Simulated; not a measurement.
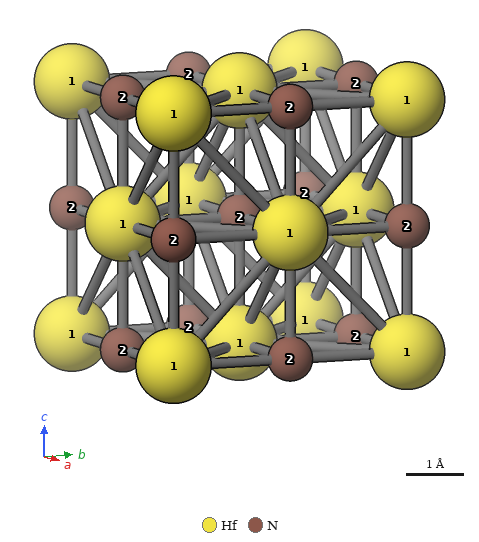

The input geometry (ball-and-stick view of the cell 4 times as large as that of the calculation, set on its symmetry axes, seen slightly off an axis; atoms are numbered from 1 in the order of the input).

HfN: geometry relaxation (part 1 of 2)

System: HfN (Fm-3m, 2 atoms in the cell).
Method: DFT LDA, scalar-relativistic, plane waves, PAW, no spin polarisation.

The structure derives from an entry of the Crystallography Open Database. It belongs to a series of runs on one base structure; here: relaxed at 30 GPa. Figures and captions count atoms from 1; the log counts them from 0 in places.

Input
```yaml
crystal:
  lattice:
    - [0.0, 2.234373187, 2.234373187]
    - [2.234373187, 0.0, 2.234373187]
    - [2.234373187, 2.234373187, 0.0]
  atoms:
    - { symbol: Hf, position: [0.0, 0.0, 0.0] }
    - { symbol: "N", position: [0.5, 0.5, 0.5] }
basis:
  ecutwfc: 420
kpoints:
  mp_grid: { grid: [16, 16, 16] }
hamiltonian:
  xc: lda
scf:
  occupations: { method: fermi_dirac, width: 0.15 }
output:
  forces: true
  stress: true
  eigenvalues: true
relax:
  adjacent_minimum: "off"
  f_tol: 0.001
  max_steps: 60
  cell: { stress_tol: 0.02, p_target: 30.0 }
```

Launch command:
```bash
dft run input.yaml --threads 1 --pin off --max-ram 3072MiB --backend cpu --events-out ev --progress --plain --runs-dir out
```

Log
```
Engine: dft, x86_64-unknown-linux-gnu
Pseudopotentials: kind: paw
Pseudopotential: Hf, paw, valence charge 26, recommended cutoff 420 eV (normal), Hf.paw
Pseudopotential: N, paw, valence charge 5, recommended cutoff 420 eV (normal), N.paw
Functional definition: SPW92
  exchange = slater_x
  correlation = pw_c
Crystal: 2 atoms, lattice volume = 22.310 Å³
Basis set: ecut = 420 eV, 411 PW (Γ)
Bands: 20, of which v1, the nominal top of the filled ones, is band 16 counted from 1 (15 counted from 0)
Symmetry: 48 space group operations
Space group: Fm-3m (ITA 225), of the structure as read, at distance tolerance 2.8e-5 Å
k-points: 145 of 4096
Non-local potential: Hf, projectors of the file, l = 0: 3, l = 1: 2, l = 2: 2, l = 3: 3
Non-local potential: N, projectors of the file, l = 0: 2, l = 1: 2, l = 2: 1
PAW form: soft (Blöchl's): semilocal exchange-correlation on the pseudo side does not see the compensation charge
PAW frozen core: Hf, regenerated for the run's functional, and the local potential with it (the file was generated under x = pbe(κ = 0.804, μ = 0.2195149727645171), c = pbe(β = 0.06672455060314922))
PAW frozen core: N, regenerated for the run's functional, and the local potential with it (the file was generated under x = pbe(κ = 0.804, μ = 0.2195149727645171), c = pbe(β = 0.06672455060314922))
PAW one-centre angular grid: Hf, 590 points (default); XC on 64 Gauss nodes
PAW one-centre angular grid: N, 110 points (default); XC on 64 Gauss nodes
Initial density: superposition of atomic densities (neutral atoms: chi_scale 0, normalization atom), corrected by the library's trained network
Initial wavefunctions: pseudopotential atomic-orbital guess
Functional: x = slater, c = lda
SCF iter   1: F=—  HF=-15854.671762 eV  |F-HF|=—  |Δ(HF+E_count)|=         —  Δρ=7.66e-3  dr2=1.08e-2  ethr=1.77e-3  ⟨swp⟩=4.8  Hψ=12128  notcnv=0
preconditioner: auto → Kerker (q_TF=auto, 2.882 Å⁻¹)  [metal: Δε(μ)=0.009 eV  Ē_g=19.143 eV  σ=0.150 eV  W_gap=0.02  n_scr=14 (ndim 8)  ℏωp=42.3 eV  f_vac=0.000  D(μ)=0.57/eV (n_scr^D=0)]
SCF iter   2: F=—  HF=-15854.668952 eV  |F-HF|=—  |Δ(HF+E_count)|=   2.81e-3  Δρ=3.27e-3  dr2=1.10e-3  ethr=3.47e-5  ⟨swp⟩=1.5  Hψ=4234  notcnv=0
SCF iter   3: F=—  HF=-15854.668703 eV  |F-HF|=—  |Δ(HF+E_count)|=   2.49e-4  Δρ=1.24e-3  dr2=1.47e-4  ethr=3.54e-6  ⟨swp⟩=2.1  Hψ=4362  notcnv=0
SCF iter   4: F=—  HF=-15854.668648 eV  |F-HF|=—  |Δ(HF+E_count)|=   5.45e-5  Δρ=4.26e-4  dr2=1.55e-5  ethr=4.75e-7  ⟨swp⟩=2.3  Hψ=4789  notcnv=0
SCF iter   5: F=—  HF=-15854.668641 eV  |F-HF|=—  |Δ(HF+E_count)|=   6.68e-6  Δρ=9.13e-5  dr2=7.62e-7  ethr=5.00e-8  ⟨swp⟩=2.9  Hψ=6025  notcnv=0
SCF iter   6: F=-15854.668641 eV  HF=-15854.668641 eV  |F-HF|=2.88e-9  |Δ(HF+E_count)|=   2.77e-8  Δρ=8.33e-6  dr2=6.32e-9  ethr=3.23e-10  ⟨swp⟩=5.8  Hψ=13875  notcnv=0
SCF 1 converged in 6 iterations: F = -15854.668641 eV  dr2 = 6.32e-9
  greatest PAW one-centre occupation: 0.998 electrons in one spin orbital (limit 2), on the Hf atom at site 0 (counted from 0), in its partial waves of l = 3
relax step   1: F+E_penalty+E_count = -15854.66864141 eV  Δ(F+E_penalty+E_count) = +0.000e0 eV  max|allowed force component| = 3.340e-29 eV/Å  Δτ_max = 0.0000 Å  P = +0.002 GPa  Ω = 22.310 Å³  (6 SCF iters, dr2 threshold 1.00e-7 eV, accepted)
Crystal: 2 atoms, lattice volume = 19.218 Å³
Basis set: ecut = 420 eV, 339 PW (Γ)
Initial density: handed on by an earlier stage of this run
Initial wavefunctions: those handed on with the density
iter 1 solved again at ethr=3.89e-4 eV; its pass at ethr=3.10e-3 eV (dr2=1.21e-1 eV) is discarded
SCF iter   1: F=—  HF=-15854.186047 eV  |F-HF|=—  |Δ(HF+E_count)|=         —  Δρ=2.62e-2  dr2=1.21e-1  ethr=3.89e-4  ⟨swp⟩=1.0  Hψ=15593  notcnv=0
preconditioner: auto → none  [metal: Δε(μ)=0.046 eV  Ē_g=19.854 eV  σ=0.150 eV  W_gap=0.08  n_scr=8 (ndim 8)  ℏωp=45.6 eV  f_vac=0.000  D(μ)=0.48/eV (n_scr^D=0)]
SCF iter   2: F=—  HF=-15854.155775 eV  |F-HF|=—  |Δ(HF+E_count)|=   3.03e-2  Δρ=5.86e-3  dr2=6.98e-3  ethr=3.89e-4  ⟨swp⟩=2.0  Hψ=4373  notcnv=0
SCF iter   3: F=—  HF=-15854.154792 eV  |F-HF|=—  |Δ(HF+E_count)|=   9.83e-4  Δρ=1.12e-3  dr2=1.03e-4  ethr=2.25e-5  ⟨swp⟩=2.0  Hψ=5214  notcnv=0
SCF iter   4: F=—  HF=-15854.155079 eV  |F-HF|=—  |Δ(HF+E_count)|=   2.87e-4  Δρ=7.21e-4  dr2=6.22e-5  ethr=3.31e-7  ⟨swp⟩=2.0  Hψ=5210  notcnv=0
SCF iter   5: F=—  HF=-15854.154958 eV  |F-HF|=—  |Δ(HF+E_count)|=   1.21e-4  Δρ=1.12e-4  dr2=1.82e-6  ethr=2.01e-7  ⟨swp⟩=2.2  Hψ=5236  notcnv=0
SCF iter   6: F=-15854.154957 eV  HF=-15854.154957 eV  |F-HF|=2.39e-8  |Δ(HF+E_count)|=   1.28e-6  Δρ=1.44e-5  dr2=1.33e-8  ethr=6.45e-10  ⟨swp⟩=6.1  Hψ=14290  notcnv=0
SCF 2 converged in 6 iterations: F = -15854.154957 eV  dr2 = 1.33e-8
relax step   2: F+E_penalty+E_count = -15854.15495675 eV  Δ(F+E_penalty+E_count) = +5.137e-1 eV  max|allowed force component| = 4.503e-30 eV/Å  Δτ_max = 0.0000 Å  P = +62.099 GPa  Ω = 19.218 Å³  energy of the carried Pulay correction = +1.362e-2 eV  (6 SCF iters, dr2 threshold 2.00e-7 eV, accepted)
Crystal: 2 atoms, lattice volume = 20.701 Å³
iter 1 solved again at ethr=1.41e-4 eV; its pass at ethr=3.10e-3 eV (dr2=4.37e-2 eV) is discarded
SCF iter   1: F=—  HF=-15854.560523 eV  |F-HF|=—  |Δ(HF+E_count)|=         —  Δρ=1.47e-2  dr2=4.38e-2  ethr=1.41e-4  ⟨swp⟩=1.0  Hψ=15236  notcnv=0
preconditioner: auto → Kerker (q_TF=auto, 2.918 Å⁻¹)  [metal: Δε(μ)=0.015 eV  Ē_g=19.579 eV  σ=0.150 eV  W_gap=0.03  n_scr=14 (ndim 8)  ℏωp=44.0 eV  f_vac=0.000  D(μ)=0.52/eV (n_scr^D=0)]
SCF iter   2: F=—  HF=-15854.549904 eV  |F-HF|=—  |Δ(HF+E_count)|=   1.06e-2  Δρ=3.06e-3  dr2=2.00e-3  ethr=1.41e-4  ⟨swp⟩=2.0  Hψ=3970  notcnv=0
SCF iter   3: F=—  HF=-15854.549698 eV  |F-HF|=—  |Δ(HF+E_count)|=   2.07e-4  Δρ=1.37e-3  dr2=3.20e-4  ethr=6.46e-6  ⟨swp⟩=2.0  Hψ=4778  notcnv=0
SCF iter   4: F=—  HF=-15854.549732 eV  |F-HF|=—  |Δ(HF+E_count)|=   3.41e-5  Δρ=9.80e-4  dr2=1.81e-4  ethr=1.03e-6  ⟨swp⟩=2.0  Hψ=4712  notcnv=0
SCF iter   5: F=—  HF=-15854.549634 eV  |F-HF|=—  |Δ(HF+E_count)|=   9.75e-5  Δρ=1.83e-4  dr2=6.99e-6  ethr=5.83e-7  ⟨swp⟩=2.0  Hψ=4583  notcnv=0
SCF iter   6: F=—  HF=-15854.549642 eV  |F-HF|=—  |Δ(HF+E_count)|=   7.66e-6  Δρ=8.37e-5  dr2=1.04e-6  ethr=2.26e-8  ⟨swp⟩=2.0  Hψ=5165  notcnv=0
SCF iter   7: F=-15854.549641 eV  HF=-15854.549641 eV  |F-HF|=1.43e-9  |Δ(HF+E_count)|=   5.88e-7  Δρ=1.15e-5  dr2=1.77e-8  ethr=6.45e-10  ⟨swp⟩=6.0  Hψ=14418  notcnv=0
SCF 3 converged in 7 iterations: F = -15854.549641 eV  dr2 = 1.77e-8
relax step   3: F+E_penalty+E_count = -15854.54964146 eV  Δ(F+E_penalty+E_count) = -3.947e-1 eV  max|allowed force component| = 3.747e-30 eV/Å  Δτ_max = 0.0000 Å  P = +26.719 GPa  Ω = 20.701 Å³  energy of the carried Pulay correction = +6.843e-3 eV  (7 SCF iters, dr2 threshold 2.00e-7 eV, accepted)
Crystal: 2 atoms, lattice volume = 20.554 Å³
iter 1 solved again at ethr=1.09e-6 eV; its pass at ethr=3.10e-3 eV (dr2=3.38e-4 eV) is discarded
SCF iter   1: F=—  HF=-15854.524486 eV  |F-HF|=—  |Δ(HF+E_count)|=         —  Δρ=1.29e-3  dr2=3.27e-4  ethr=1.09e-6  ⟨swp⟩=2.1  Hψ=13077  notcnv=0
preconditioner: auto → Kerker (q_TF=auto, 2.922 Å⁻¹)  [metal: Δε(μ)=0.020 eV  Ē_g=19.562 eV  σ=0.150 eV  W_gap=0.03  n_scr=14 (ndim 8)  ℏωp=44.1 eV  f_vac=0.000  D(μ)=0.52/eV (n_scr^D=0)]
SCF iter   2: F=—  HF=-15854.524410 eV  |F-HF|=—  |Δ(HF+E_count)|=   7.68e-5  Δρ=2.74e-4  dr2=1.55e-5  ethr=1.05e-6  ⟨swp⟩=2.0  Hψ=3999  notcnv=0
SCF iter   3: F=—  HF=-15854.524407 eV  |F-HF|=—  |Δ(HF+E_count)|=   2.51e-6  Δρ=1.22e-4  dr2=2.59e-6  ethr=4.99e-8  ⟨swp⟩=2.0  Hψ=5006  notcnv=0
SCF iter   4: F=—  HF=-15854.524408 eV  |F-HF|=—  |Δ(HF+E_count)|=   4.22e-7  Δρ=8.31e-5  dr2=1.29e-6  ethr=8.35e-9  ⟨swp⟩=2.0  Hψ=4728  notcnv=0
SCF iter   5: F=-15854.524407 eV  HF=-15854.524407 eV  |F-HF|=4.12e-9  |Δ(HF+E_count)|=   8.45e-7  Δρ=1.77e-5  dr2=6.30e-8  ethr=6.45e-10  ⟨swp⟩=3.3  Hψ=12555  notcnv=0
SCF 4 converged in 5 iterations: F = -15854.524407 eV  dr2 = 6.30e-8
relax step   4: F+E_penalty+E_count = -15854.52440669 eV  Δ(F+E_penalty+E_count) = +2.523e-2 eV  max|allowed force component| = 5.062e-30 eV/Å  Δτ_max = 0.0000 Å  P = +29.697 GPa  Ω = 20.554 Å³  energy of the carried Pulay correction = +7.495e-3 eV  (5 SCF iters, dr2 threshold 2.00e-7 eV, accepted)
Crystal: 2 atoms, lattice volume = 20.539 Å³
iter 1 solved again at ethr=1.23e-8 eV; its pass at ethr=3.10e-3 eV (dr2=3.81e-6 eV) is discarded
SCF iter   1: F=—  HF=-15854.521712 eV  |F-HF|=—  |Δ(HF+E_count)|=         —  Δρ=1.36e-4  dr2=3.60e-6  ethr=1.23e-8  ⟨swp⟩=2.0  Hψ=12902  notcnv=0
preconditioner: auto → Kerker (q_TF=auto, 2.922 Å⁻¹)  [metal: Δε(μ)=0.019 eV  Ē_g=19.571 eV  σ=0.150 eV  W_gap=0.03  n_scr=14 (ndim 8)  ℏωp=44.1 eV  f_vac=0.000  D(μ)=0.52/eV (n_scr^D=0)]
SCF iter   2: F=—  HF=-15854.521711 eV  |F-HF|=—  |Δ(HF+E_count)|=   8.93e-7  Δρ=3.51e-5  dr2=2.59e-7  ethr=1.16e-8  ⟨swp⟩=2.0  Hψ=4004  notcnv=0
SCF iter   3: F=-15854.521711 eV  HF=-15854.521711 eV  |F-HF|=2.53e-8  |Δ(HF+E_count)|=   6.67e-8  Δρ=1.69e-5  dr2=5.16e-8  ethr=6.45e-10  ⟨swp⟩=4.2  Hψ=9958  notcnv=0
SCF 5 converged in 3 iterations: F = -15854.521711 eV  dr2 = 5.16e-8
relax step   5: F+E_penalty+E_count = -15854.52171063 eV  Δ(F+E_penalty+E_count) = +2.696e-3 eV  max|allowed force component| = 1.893e-29 eV/Å  Δτ_max = 0.0000 Å  P = +30.004 GPa  Ω = 20.539 Å³  energy of the carried Pulay correction = +7.561e-3 eV  (3 SCF iters, dr2 threshold 2.00e-7 eV, accepted)
Initial wavefunctions: pseudopotential atomic-orbital guess (no wavefunctions were taken with the density)
iter 1 solved again at ethr=2.64e-8 eV; its pass at ethr=3.10e-3 eV (dr2=8.18e-6 eV) is discarded
SCF iter   1: F=—  HF=-15854.516125 eV  |F-HF|=—  |Δ(HF+E_count)|=         —  Δρ=4.98e-4  dr2=7.45e-6  ethr=2.64e-8  ⟨swp⟩=3.1  Hψ=20611  notcnv=0
SCF iter   2: F=—  HF=-15854.516128 eV  |F-HF|=—  |Δ(HF+E_count)|=   2.96e-6  Δρ=2.62e-4  dr2=2.42e-6  ethr=2.40e-8  ⟨swp⟩=2.0  Hψ=4584  notcnv=0
SCF iter   3: F=—  HF=-15854.516127 eV  |F-HF|=—  |Δ(HF+E_count)|=   1.44e-6  Δρ=1.28e-4  dr2=5.45e-7  ethr=7.80e-9  ⟨swp⟩=2.0  Hψ=3951  notcnv=0
SCF iter   4: F=—  HF=-15854.516127 eV  |F-HF|=—  |Δ(HF+E_count)|=   8.31e-8  Δρ=1.44e-5  dr2=1.76e-8  ethr=1.76e-9  ⟨swp⟩=2.0  Hψ=4095  notcnv=0
SCF iter   5: F=—  HF=-15854.516127 eV  |F-HF|=—  |Δ(HF+E_count)|=   1.31e-8  Δρ=2.65e-6  dr2=6.38e-10  ethr=5.69e-11  ⟨swp⟩=2.0  Hψ=5170  notcnv=0
SCF iter   6: F=—  HF=-15854.516127 eV  |F-HF|=—  |Δ(HF+E_count)|=   2.04e-9  Δρ=1.04e-6  dr2=8.21e-11  ethr=2.06e-12  ⟨swp⟩=2.0  Hψ=5174  notcnv=0
SCF iter   7: F=—  HF=-15854.516127 eV  |F-HF|=—  |Δ(HF+E_count)|=  1.27e-10  Δρ=2.14e-7  dr2=9.16e-12  ethr=1.00e-12  ⟨swp⟩=2.0  Hψ=3915  notcnv=0
SCF iter   8: F=-15854.516127 eV  HF=-15854.516127 eV  |F-HF|=0.00e0  |Δ(HF+E_count)|=  3.64e-12  Δρ=5.84e-8  dr2=4.50e-13  ethr=1.00e-12  ⟨swp⟩=5.2  Hψ=12606  notcnv=0
SCF 6 converged in 8 iterations: F = -15854.516127 eV  dr2 = 4.50e-13
relax step   6: F+E_penalty+E_count = -15854.51612663 eV  Δ(F+E_penalty+E_count) = +5.584e-3 eV  max|allowed force component| = 1.788e-29 eV/Å  Δτ_max = 0.0000 Å  P = +29.659 GPa  Ω = 20.539 Å³  stress off target by 3.41e-1 GPa  SCF on the basis re-selected at this cell (its energy is not comparable with the rows above)  (8 SCF iters)
basis re-selected at this cell: Δ(F+E_penalty+E_count) = +5.584e-3 eV, ΔP = -0.345 GPa vs the last step (what re-selecting the basis moved, of the pressure what is left beyond the Pulay correction that the steps carried, after the strain that the cell walked since its last selection, with what the two solves' SCF thresholds leave and, on support functions, any second-order correction that the steps lacked; it is no measure of the basis error at this ecutwfc). This SCF's stress stands 3.41e-1 GPa from its target on what of the cell is left free (relax.cell.stress_tol is 2.00e-2 GPa) and its largest allowed force component is 1.79e-29 eV/Å (relax.f_tol is 1.00e-3 eV/Å): not within both, so this SCF does not close the relaxation
Crystal: 2 atoms, lattice volume = 20.523 Å³
iter 1 solved again at ethr=1.44e-8 eV; its pass at ethr=3.10e-3 eV (dr2=4.46e-6 eV) is discarded
SCF iter   1: F=—  HF=-15854.513142 eV  |F-HF|=—  |Δ(HF+E_count)|=         —  Δρ=1.48e-4  dr2=4.30e-6  ethr=1.44e-8  ⟨swp⟩=2.2  Hψ=13256  notcnv=0
preconditioner: auto → Kerker (q_TF=auto, 2.922 Å⁻¹)  [metal: Δε(μ)=0.019 eV  Ē_g=19.573 eV  σ=0.150 eV  W_gap=0.03  n_scr=14 (ndim 8)  ℏωp=44.1 eV  f_vac=0.000  D(μ)=0.52/eV (n_scr^D=0)]
SCF iter   2: F=—  HF=-15854.513141 eV  |F-HF|=—  |Δ(HF+E_count)|=   1.04e-6  Δρ=3.13e-5  dr2=2.03e-7  ethr=1.39e-8  ⟨swp⟩=2.0  Hψ=4008  notcnv=0
SCF iter   3: F=-15854.513141 eV  HF=-15854.513141 eV  |F-HF|=8.10e-9  |Δ(HF+E_count)|=   1.75e-8  Δρ=1.41e-5  dr2=3.46e-8  ethr=6.45e-10  ⟨swp⟩=4.3  Hψ=10349  notcnv=0
SCF 7 converged in 3 iterations: F = -15854.513141 eV  dr2 = 3.46e-8
relax step   7: F+E_penalty+E_count = -15854.51314055 eV  Δ(F+E_penalty+E_count) = +2.986e-3 eV  max|allowed force component| = 4.470e-30 eV/Å  Δτ_max = 0.0000 Å  P = +30.001 GPa  Ω = 20.523 Å³  energy of the carried Pulay correction = +8.041e-5 eV  (3 SCF iters, dr2 threshold 2.00e-7 eV, accepted)
iter 1 solved again at ethr=7.55e-9 eV; its pass at ethr=3.10e-3 eV (dr2=2.34e-6 eV) is discarded
```

Time and hardware: the LDA cell relaxation behind this (2 atoms in its input) took 34 s of wall time on one thread of AMD EPYC 7R43 (Zen 3), with a peak memory of 0.41 GiB. The host was shared, so the time is rough. The program was a development build.
